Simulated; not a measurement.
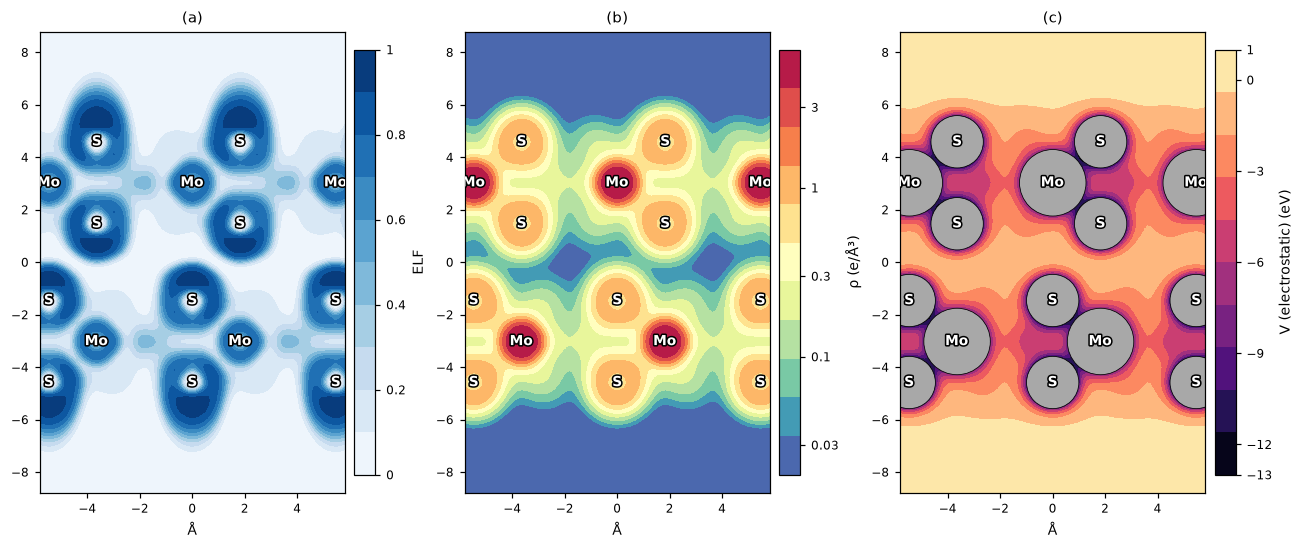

*MoS₂ (slab). (a) ELF; (b) valence charge density (pseudo); (c) electrostatic potential energy of an electron on the (110) plane of the calculation cell, a cut from vacuum to vacuum. Grey discs cover the atomic cores in the potential map.*

Changed on purpose from its base cell (strain along y +0.008, atoms relaxed); computed without spin polarisation.

Level of theory: DFT PBE+D3(BJ), scalar-relativistic, plane waves, PAW.

In a PAW calculation such maps are meaningful between the atoms, not at the nuclei.

> What do the fields say about this system?

- Atoms in the plane: S and Mo.
- Mo–S (2.40 Å): the density is about 0.61 e/Å³ at the midpoint; the ELF peaks at about 0.85 in the valence shell of S, 0.8 Å from its nucleus, and is about 0.45 at the midpoint.
- The density dies away to nearly zero in the vacuum.
- The features right at Mo lie inside the PAW spheres, where the map follows smoothed inner orbitals and isn't to be read closely.
- Outside the cores the potential energy rises away from the atoms and is highest in the vacuum; its zero is arbitrary.

> Does the calculation give a band gap?

It is gapped, with a Kohn–Sham gap of 1.2 eV on the k-point mesh, an upper bound to the gap of this method.

Timing: the PBE+D3(BJ) relaxation behind this (6 atoms in its input) took 1.8 min (wall time) on 2 threads of Arm Neoverse V1, with a peak memory of 0.83 GiB. Launch command: `dft run input.yaml --threads 2 --pin off --max-ram 5120MiB --backend cpu --events-out ev --progress --plain --runs-dir out`. The host was shared, and the program was a development build.
